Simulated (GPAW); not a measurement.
**CsI: density, localisation and related maps**

Input

```
from ase.dft.bandgap import bandgap
from ase.io import read, write
from ase.units import Bohr, GPa
from gpaw import GPAW, PW, setup_paths
from gpaw.elf import elf_from_dft_calculation

setup_paths.insert(0, '.')

atoms = read('POSCAR')

calc = GPAW(mode=PW(600),
            xc='LDA',
            kpts={'size': (6, 6, 6), 'gamma': True},
            occupations={'name': 'fermi-dirac', 'width': 0.05},
            nbands=16,
            convergence={'density': 1e-05, 'energy': 1e-05},
            maxiter=150,
            txt='gpaw.txt')
atoms.calc = calc
energy = atoms.get_potential_energy()
forces = atoms.get_forces()
stress = atoms.get_stress()
calc.write('gs.gpw')
write('result.traj', atoms)
print(f'Energy: {energy:.6f} eV')
print('Forces (eV/A):')
print(forces.round(4))
print('Stress (GPa):', (stress / GPa).round(3))
print('Fermi level:', round(calc.get_fermi_level(), 4), 'eV')
print(f'Gap: {bandgap(calc)[0]:.4f} eV, direct: {bandgap(calc, direct=True)[0]:.4f} eV')

# fields on the real-space grid
write('density.cube', atoms, data=calc.get_pseudo_density() * Bohr**3)
write('potential.cube', atoms, data=calc.get_electrostatic_potential())
write('elf.cube', atoms, data=elf_from_dft_calculation(calc).data)
```

Launched as:

```sh
gpaw-setup -f LDA Cs I
OMP_NUM_THREADS=1 python run.py
```

Below, planes, directions and counts refer to the conventional cell (a = 7.81 Å, b = 7.81 Å, c = 7.81 Å, α = 90.00°, β = 90.00°, γ = 90.00°).

Space group Fm-3m; a structure from a database of computed crystals, not necessarily the ambient phase.

These are results of GPAW Kohn-Sham DFT of a periodic cell, LDA, PAW data sets made by gpaw-setup for the functional in GPAW, not measurements.

In a PAW calculation such maps are meaningful between the atoms, not at the nuclei.

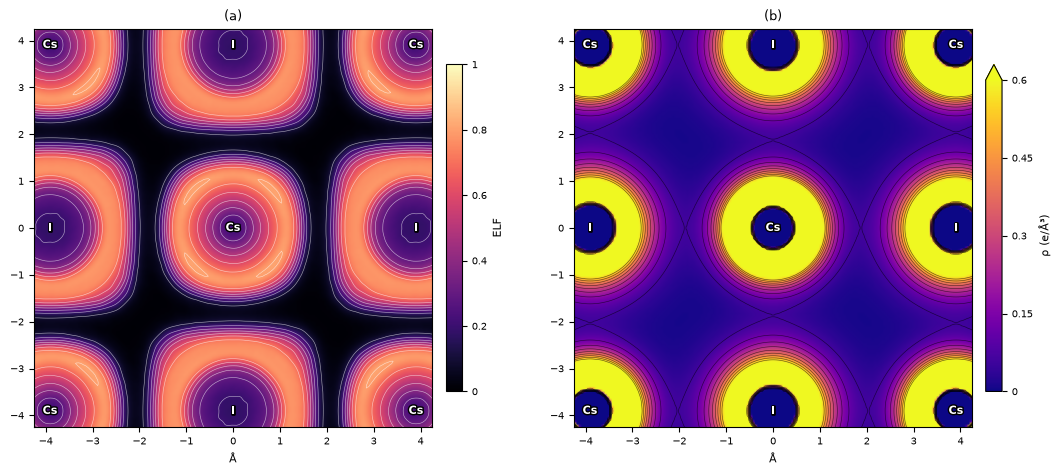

Figure 1. (a) ELF; (b) valence electron density on the (010) plane of the conventional cell.

Q: What do the fields say about this system?

A: The section cuts through Cs and I sites.
Cs–I (3.91 Å): ρ is about 0.06 e/Å³ halfway; the ELF peaks at about 0.80 in the valence shell of I, 1.3 Å from its nucleus, and drops to about 0.05 between the two atoms: an ionic contact with no shared pair.
Between the atoms the lowest density in this plane is 0.009 e/Å³.
The features right at Cs lie inside the PAW spheres, where the map follows smoothed inner orbitals and isn't to be read closely.

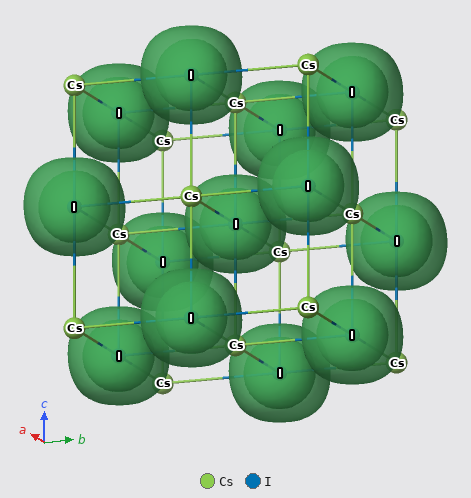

Figure 2. Isosurface of the ELF at 0.7 (green), seen at an oblique angle. Only the valence region is drawn (cores and ρ < 0.01 e/Å³ removed). Sticks mark near contacts.

Q: What do the ELF domains correspond to?

A: The ELF exceeds this value in four regions wrapped around I (the valence shell of each), counted in one cell of 8 atoms. Regions shared between cells count once.

Q: Does the calculation give a band gap?

A: It is gapped, with a Kohn–Sham gap of 3.5 eV on the k-point mesh, an upper bound to the gap of this method.

The GPAW run behind this (2 atoms in its input) took 15 s of wall time on one thread of Arm Neoverse V2. The host was shared with other jobs, which can slow a run.
